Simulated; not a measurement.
# As on the N site in AlN: how the atoms around it move

As on the N site in AlN, a crystal with space group P6₃mc: charge state −1, in a supercell of 72 atoms whose total spin moment was set to 1 μB. The atoms were relaxed with r²SCAN.

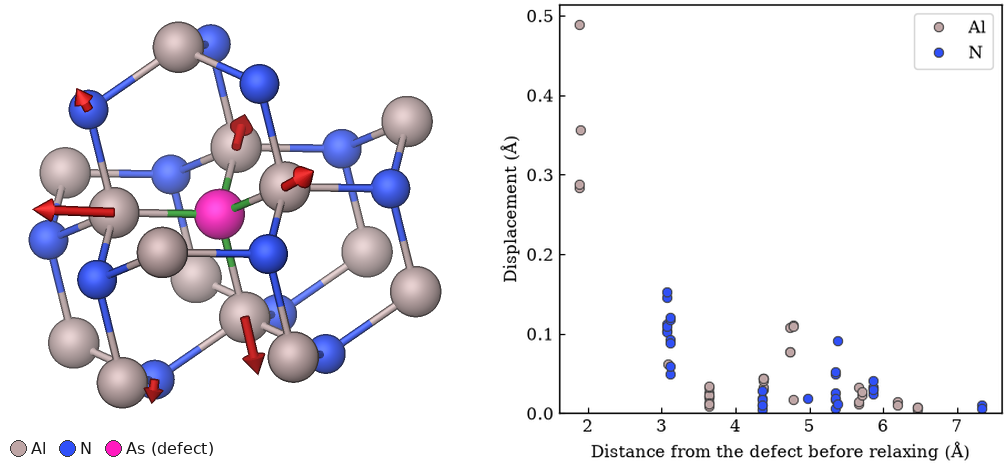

Left: the surroundings of the defect before relaxing, with arrows 3 times as long as the displacements. Right: how far each other atom moves.

The nearest neighbours of the As atom are four Al. Their distance from it grows from 1.89 to 2.25 Å on average. As itself leaves the site's centre by 0.11 Å. The largest displacement of another atom is 0.49 Å; beyond 4.7 Å, half the shortest distance between a defect and its periodic image, no atom moves by more than 0.12 Å.

Cost of the run (relaxation of atoms, r2SCAN, spin-polarised, Al36AsN35, 72 atoms, charge -1, k-mesh 1×1×1, cutoff 500 eV): 3.8 min of wall time on 4 threads of Arm Neoverse V2, shared host.
